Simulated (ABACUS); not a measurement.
**Band-structure run of HfO$_{2}$ (part 1 of 2)**

System: HfO$_{2}$ (Fm-3m, 3 atoms in the cell).
Method: Kohn-Sham DFT of a periodic cell, r2SCAN, SG15 ONCV 1.2 PBE, no spin polarisation (ABACUS 3.10.1).

The structure derives from an entry of the Crystallography Open Database. It belongs to a series of runs on one base structure; here: bands on the converged density.

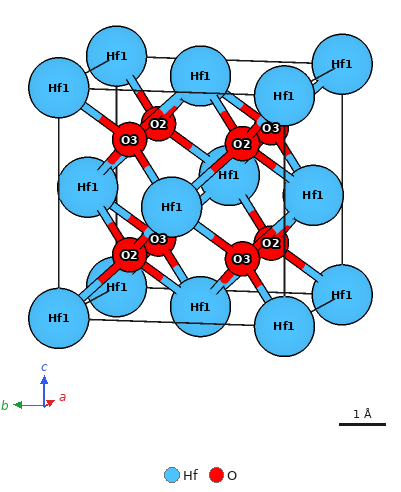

*The structure as given in the input (ball-and-stick view of the cell 4 times as large as that of the calculation, set on its symmetry axes, seen at an oblique angle; atoms are numbered from 1 in the order of the input).*

Input
```
INPUT_PARAMETERS
suffix              HfO2
calculation         nscf
basis_type          lcao
pseudo_dir          ./
orbital_dir         ./
symmetry            -1
dft_functional      MGGA_X_R2SCAN+MGGA_C_R2SCAN
ecutwfc             100.0
pseudo_rcut         10
nspin               1
nbands              29
ks_solver           scalapack_gvx
smearing_method     fd
smearing_sigma      0.00367493
scf_thr             1e-07
scf_nmax            100
mixing_type         broyden
mixing_beta         0.7
mixing_tau          1
init_chg            file
out_band            1
```

File STRU
```
ATOMIC_SPECIES
Hf 178.4900 Hf_ONCV_PBE-1.2.upf
O 15.9990 O_ONCV_PBE-1.2.upf

NUMERICAL_ORBITAL
Hf_confined-atom_8au_3s2p2d2f.orb
O_confined-atom_6au_2s2p1d.orb

LATTICE_CONSTANT
6.8348581746

LATTICE_VECTORS
0.0000000000 0.7071067812 0.7071067812
0.7071067812 0.0000000000 0.7071067812
0.7071067812 0.7071067812 0.0000000000

ATOMIC_POSITIONS
Cartesian

Hf
0.0
1
0.0000000000 0.0000000000 0.0000000000 1 1 1

O
0.0
2
1.0606601718 1.0606601718 1.0606601718 1 1 1
0.3535533906 0.3535533906 0.3535533906 1 1 1
```

File KPT
```
K_POINTS
12
Line
0.00000000 0.00000000 0.00000000 10 // G
0.50000000 0.00000000 0.50000000 10 // X
0.50000000 0.25000000 0.75000000 10 // W
0.37500000 0.37500000 0.75000000 10 // K
0.00000000 0.00000000 0.00000000 10 // G
0.50000000 0.50000000 0.50000000 10 // L
0.62500000 0.25000000 0.62500000 10 // U
0.50000000 0.25000000 0.75000000 10 // W
0.50000000 0.50000000 0.50000000 10 // L
0.37500000 0.37500000 0.75000000 1 // K
0.62500000 0.25000000 0.62500000 10 // U
0.50000000 0.00000000 0.50000000 1 // X
```

Machine: 4 threads of Intel Xeon (Sapphire Rapids), 16 GiB of memory available, shared host.

Run as:
```bash
OMP_NUM_THREADS=1 mpirun -np 4 abacus > log
```

Output
```
ABACUS v3.10.1

               Atomic-orbital Based Ab-initio Computation at UStc

 ------------------------------------------------------------------------------------

 READING GENERAL INFORMATION
                           global_out_dir = OUT.HfO2/
                           global_in_card = INPUT
                               pseudo_dir = ./
                              orbital_dir = ./
                                    DSIZE = 4
                                    GSIZE = 1

 READING UNITCELL INFORMATION
                                    ntype = 2
                  lattice constant (Bohr) = 6.83486
              lattice constant (Angstrom) = 3.61685

 READING ATOM TYPE 1
                               atom label = Hf
                      L=0, number of zeta = 3
                      L=1, number of zeta = 2
                      L=2, number of zeta = 2
                      L=3, number of zeta = 2
             number of atom for this type = 1

 READING ATOM TYPE 2
                               atom label = O
                      L=0, number of zeta = 2
                      L=1, number of zeta = 2
                      L=2, number of zeta = 1
             number of atom for this type = 2

                        TOTAL ATOM NUMBER = 3
CARTESIAN COORDINATES ( UNIT =       6.834858174600 Bohr ).
    atom                   x                   y                   z     mag                  vx                  vy                  vz
tauc_Hf1            0.0000000000        0.0000000000        0.0000000000  0.0000        0.0000000000        0.0000000000        0.0000000000
tauc_O1            1.0606601718        1.0606601718        1.0606601718  0.0000        0.0000000000        0.0000000000        0.0000000000
tauc_O2            0.3535533906        0.3535533906        0.3535533906  0.0000        0.0000000000        0.0000000000        0.0000000000

                          Volume (Bohr^3) = 225.774
                             Volume (A^3) = 33.4562

 Lattice vectors: (Cartesian coordinate: in unit of a_0)
                   +0           +0.707107           +0.707107
            +0.707107                  +0           +0.707107
            +0.707107           +0.707107                  +0
 Reciprocal vectors: (Cartesian coordinate: in unit of 2 pi/a_0)
            -0.707107           +0.707107           +0.707107
            +0.707107           -0.707107           +0.707107
            +0.707107           +0.707107           -0.707107
 The esolver type has been set to : ksdft_lcao

                PAO radial cut off (Bohr) = 10

 Read in pseudopotential file is Hf_ONCV_PBE-1.2.upf
                     pseudopotential type = NC
          exchange-correlation functional = PBE
                 nonlocal core correction = 0
                        valence electrons = 26
                                     lmax = 3
                           number of zeta = 0
                     number of projectors = 8
                           L of projector = 0
                           L of projector = 0
                           L of projector = 1
                           L of projector = 1
                           L of projector = 2
                           L of projector = 2
                           L of projector = 3
                           L of projector = 3
 XC functional updated to : MGGA_X_R2SCAN+MGGA_C_R2SCAN
          exchange-correlation functional = MGGA_X_R2SCAN+MGGA_C_R2SCAN
                PAO radial cut off (Bohr) = 10

 Read in pseudopotential file is O_ONCV_PBE-1.2.upf
                     pseudopotential type = NC
          exchange-correlation functional = PBE
                 nonlocal core correction = 0
                        valence electrons = 6
                                     lmax = 1
                           number of zeta = 0
                     number of projectors = 4
                           L of projector = 0
                           L of projector = 0
                           L of projector = 1
                           L of projector = 1
 XC functional updated to : MGGA_X_R2SCAN+MGGA_C_R2SCAN
          exchange-correlation functional = MGGA_X_R2SCAN+MGGA_C_R2SCAN
     initial pseudo atomic orbital number = 0

 SETUP THE ELECTRONS NUMBER
            electron number of element Hf = 26
      total electron number of element Hf = 26
             electron number of element O = 6
       total electron number of element O = 12
            AUTOSET number of electrons:  = 38
                           occupied bands = 19
                                   NLOCAL = 59
                                   NBANDS = 29
                                   NBANDS = 29
                                   NLOCAL = 59

%%%%%%%%%%%%%%%%%%%%%%%%%%%%%%%%%%%%%%%%%%%%%%%%%%%%%%%%%%%%%%%%%%%%%%%%%%%%%%%%%%%%%%%%%%%%%%%%%%%%%%%%%%
 Warning: the number of valence electrons in pseudopotential > 4 for Hf: [Xe] 4f14 5d2 6s2
 Pseudopotentials with additional electrons can yield (more) accurate outcomes, but may be less efficient.
 If you're confident that your chosen pseudopotential is appropriate, you can safely ignore this warning.
%%%%%%%%%%%%%%%%%%%%%%%%%%%%%%%%%%%%%%%%%%%%%%%%%%%%%%%%%%%%%%%%%%%%%%%%%%%%%%%%%%%%%%%%%%%%%%%%%%%%%%%%%%

 SETUP THE PLANE WAVE BASIS
 energy cutoff for charge/potential (unit:Ry) = 400
            fft grid for charge/potential = [ 45, 45, 45 ]
                        fft grid division = [ 3, 3, 3 ]
        big fft grid for charge/potential = [ 15, 15, 15 ]
                                     nbxx = 900
                                     nrxx = 24300

 SETUP PLANE WAVES FOR CHARGE/POTENTIAL
                    number of plane waves = 30467
                         number of sticks = 1285

 PARALLEL PW FOR CHARGE/POTENTIAL
     PROC   COLUMNS(POT)             PW
        1            321           7617
        2            321           7616
        3            321           7616
        4            322           7618
 --------------- sum -------------------
        4           1285          30467
                            number of |g| = 315
                                  max |g| = 472
                                  min |g| = 1.5

----------- Double Check Mixing Parameters Begin ------------
mixing_type: broyden
mixing_beta: 0.7
mixing_gg0: 1
mixing_gg0_min: 0.1
mixing_ndim: 8
----------- Double Check Mixing Parameters End ------------

 SETUP K-POINTS
                                    nspin = 1
                                   nkstot = 102
K-POINTS DIRECT COORDINATES
 KPOINTS    DIRECT_X    DIRECT_Y    DIRECT_Z  WEIGHT
       1  0.00000000  0.00000000  0.00000000  1.0000
       2  0.05000000  0.00000000  0.05000000  1.0000
       3  0.10000000  0.00000000  0.10000000  1.0000
       4  0.15000000  0.00000000  0.15000000  1.0000
       5  0.20000000  0.00000000  0.20000000  1.0000
       6  0.25000000  0.00000000  0.25000000  1.0000
       7  0.30000000  0.00000000  0.30000000  1.0000
       8  0.35000000  0.00000000  0.35000000  1.0000
       9  0.40000000  0.00000000  0.40000000  1.0000
      10  0.45000000  0.00000000  0.45000000  1.0000
      11  0.50000000  0.00000000  0.50000000  1.0000
      12  0.50000000  0.02500000  0.52500000  1.0000
      13  0.50000000  0.05000000  0.55000000  1.0000
      14  0.50000000  0.07500000  0.57500000  1.0000
      15  0.50000000  0.10000000  0.60000000  1.0000
      16  0.50000000  0.12500000  0.62500000  1.0000
      17  0.50000000  0.15000000  0.65000000  1.0000
      18  0.50000000  0.17500000  0.67500000  1.0000
      19  0.50000000  0.20000000  0.70000000  1.0000
      20  0.50000000  0.22500000  0.72500000  1.0000
      21  0.50000000  0.25000000  0.75000000  1.0000
      22  0.48750000  0.26250000  0.75000000  1.0000
      23  0.47500000  0.27500000  0.75000000  1.0000
      24  0.46250000  0.28750000  0.75000000  1.0000
      25  0.45000000  0.30000000  0.75000000  1.0000
      26  0.43750000  0.31250000  0.75000000  1.0000
      27  0.42500000  0.32500000  0.75000000  1.0000
      28  0.41250000  0.33750000  0.75000000  1.0000
      29  0.40000000  0.35000000  0.75000000  1.0000
      30  0.38750000  0.36250000  0.75000000  1.0000
[... 72 further k points ...]

           k-point number in this process = 102
       minimum distributed K point number = 102

[... K-POINTS CARTESIAN COORDINATES: 102 rows ...]

[... K-POINTS DIRECT COORDINATES: 102 rows ...]

 SETUP PLANE WAVES FOR WAVE FUNCTIONS
     energy cutoff for wavefunc (unit:Ry) = 100
              fft grid for wave functions = [ 45, 45, 45 ]
                    number of plane waves = 4693
                         number of sticks = 367

 PARALLEL PW FOR WAVE FUNCTIONS
     PROC   COLUMNS(POT)             PW
        1             92           1174
        2             91           1172
        3             92           1174
        4             92           1173
 --------------- sum -------------------
        4            367           4693

 SET NONLOCAL PSEUDOPOTENTIAL PROJECTORS
 SET NONLOCAL PSEUDOPOTENTIAL PROJECTORS
 max number of nonlocal projetors among all species is 8

 -------------------------------------------
 NONSELF-CONSISTENT
 -------------------------------------------

 SETUP SEARCHING RADIUS FOR PROGRAM TO SEARCH ADJACENT ATOMS
                  longest orb rcut (Bohr) = 8
   longest nonlocal projector rcut (Bohr) = 3.06
                     search radius (Bohr) = 22.1
              searching radius is (Bohr)) = 22.1
         searching radius unit is (Bohr)) = 6.83
                         PeriodicBoundary = 1
                        Radius(unit:lat0) = 3.24
                                   glayer = [ 5, 5, 5 ]
                             glayer_minus = [ 4, 4, 4 ]

Find the coordinate range of the input atom(unit:lat0).
                                  min_tau = [ -5.66, -5.66, -5.66 ]
                                  max_tau = [ 6.72, 6.72, 6.72 ]
                                BoxNumber = [ 9, 9, 9 ]
```
